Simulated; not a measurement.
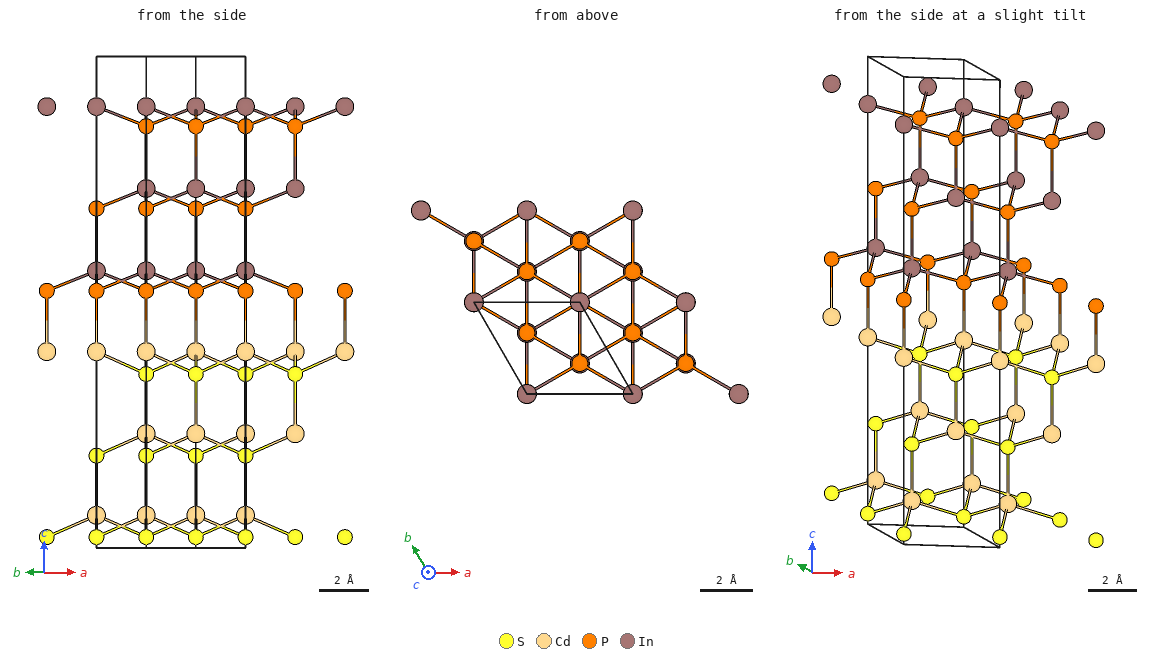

A ball-and-stick picture of a periodic stack of two materials, seen from the side, from above and from the side at a slight tilt; the box is the simulation cell in a reduced setting, and 2×2 cells are drawn in the plane (a layer on the cell's face shows at both ends).

Q: State the materials and surface orientations.

A: CdS (1 1 1) (F-43m, 6 atoms) and InP (1 1 1) (F-43m, 6 atoms).

Q: Give the in-plane cell and the period of the stack.

A: The in-plane vectors are 4.12 and 4.12 Å long, those of CdS, to which InP is strained; the stack repeats after 20.4 Å.

The atoms and the stacking vector were relaxed with the program, DFT PBEsol, scalar-relativistic, plane waves, PAW, the in-plane cell held. The two parents, named as they started, are listed structures, not always the stable forms, and thin layers can change their stacking on relaxation.

The PBEsol cell relaxation behind this (12 atoms in its input) took 12 min of wall time on one thread (processor not recorded). The program was a development build.
